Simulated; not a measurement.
# Formation energy of F_i in BaF₂

An F interstitial, placed in a void with 8 neighbours (F_i) in BaF₂ (Fm3̄m), in a supercell of 54 atoms, by HSE06. Zero on the horizontal axis is the valence edge.

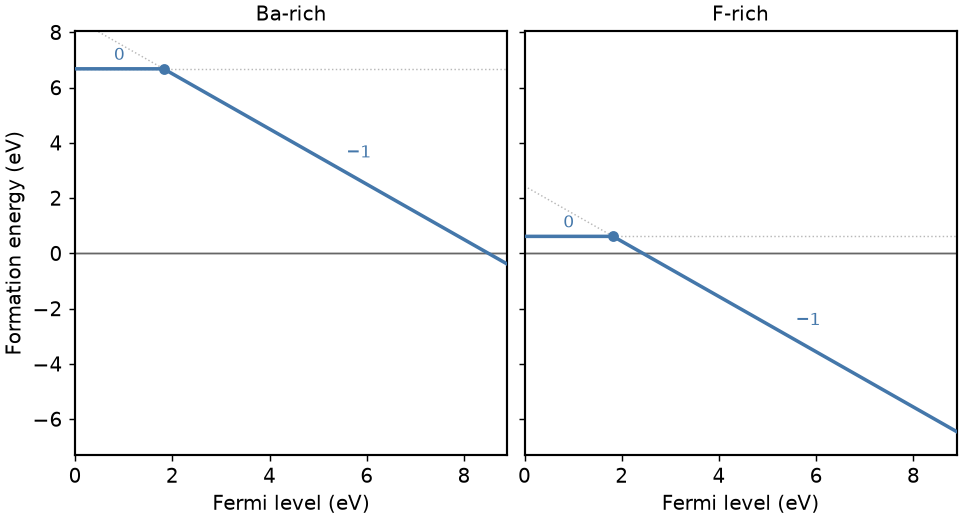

From the valence edge to the conduction edge the lowest charge state goes 0 → −1. The transition level is ε(0/−1) = 1.82 eV, counted from the valence edge. Going from Ba-rich to F-rich conditions lowers all formation energies by 6.06 eV and leaves the transition levels where they are. Dotted lines continue the other charge states. Under Ba-rich and F-rich conditions the energy falls below zero for some positions of the Fermi level, where the crystal would take up the defect by itself. Compounds other than the host aren't considered in these limits. Charge states from +1 to −1 were run. In charge state +1 carriers would sit in a band of the host, so it is left out. Only this site was run; in some charge states another one may be lower. Charged states carry corrections for the periodic images and the potential's zero, of up to 0.13 eV. The gap is 8.89 eV in HSE06; for gaps this wide it too falls short as a rule.

Unless a measurement is named, the values are calculated.

Wall times in the study that this comes from, which may hold more runs than are used here, all on 8 threads of Arm Neoverse V2, shared host:

| run | level | formula | atoms | charge | k-mesh | cutoff | wall time |
| --- | --- | --- | --- | --- | --- | --- | --- |
| relaxation of atoms, from a saved state | HSE06 | Ba18F37 | 55 | -1 | 1×1×1 | 420 eV | 2.6 min |
| relaxation of atoms, from a saved state | HSE06, spin-polarised | Ba18F37 | 55 | 0 | 1×1×1 | 420 eV | 56 min |
| relaxation of atoms, from a saved state | HSE06 | Ba18F37 | 55 | +1 | 1×1×1 | 420 eV | 13 min |
| relaxation of atoms | HSE06 | BaF2 | 3 | 0 | 2×3×3 | 420 eV | 2 s |
| SCF, from a saved state | HSE06 | Ba18F37 | 55 | -1 | 1×1×1 | 420 eV | 2.7 min |
| SCF and fields at the nuclei, from a saved state | HSE06, spin-polarised | Ba18F37 | 55 | 0 | 1×1×1 | 420 eV | 7.4 min |
| SCF, from a saved state | HSE06 | Ba18F37 | 55 | +1 | 1×1×1 | 420 eV | 22 min |
| SCF and bands | HSE06 | BaF2 | 3 | 0 | 2×3×3 | 420 eV | 13 min |
| place-levels (post-processing) | HSE06 | Ba18F37 | 55 | 0 | – | – | 0.18 s |

Each time is that of one step. Some steps read the files of earlier runs, which need not all be listed here.
